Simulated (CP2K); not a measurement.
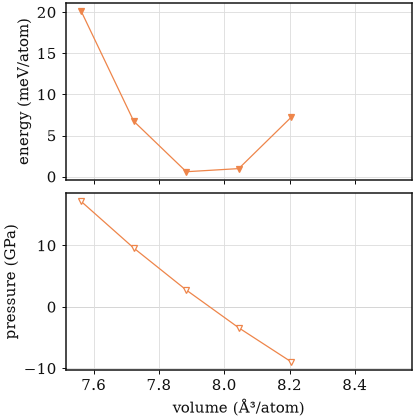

The figure shows the energy and pressure against volume for SiO₂, space group P4_2/mnm (No. 136).

Cell as given: a = 4.233 Å, b = 4.233 Å, c = 2.693 Å, α = 90.00°, β = 90.00°, γ = 90.00°; 6 atoms.

Calculation (CP2K 2026.2): DFT in Gaussian orbitals with a plane-wave density, no spin polarisation; energies at scaled volumes of the given cell, shape and fractions fixed, counted from the fit's minimum, third-order Birch-Murnaghan fit. Level: PBEsol.

- k mesh: 6×6×10
- occupations: Fermi–Dirac
- smearing width: 0.05 eV
- potentials: GTH PBE with UZH TZVP basis
- density cutoff: 8163 eV
- program settings: ngrids 4, basis sets Si TZVP-MOLOPT-PBE-GTH-q4, basis sets O TZVP-MOLOPT-PBE-GTH-q6, cutoff ry 600 Ry, rel cutoff ry 60 Ry

The points at volume 8.3662 Å³/atom and 8.5271 Å³/atom are left out of the plot. What values does the calculation give there?

```json
{"volume (Å³/atom)": "8.3662", "energy (meV/atom)": "19.11", "pressure (GPa)": "-13.95"}
{"volume (Å³/atom)": "8.5271", "energy (meV/atom)": "35.40", "pressure (GPa)": "-18.45"}
```

Limits of the calculation: shape and atomic fractions are frozen while scaling, which makes layered, chain and framework solids too stiff.

The PBEsol equation of state behind this (6 atoms in its input) needed 2.6 min of wall time on 4 threads of Arm Neoverse V2. The host was shared with other jobs.
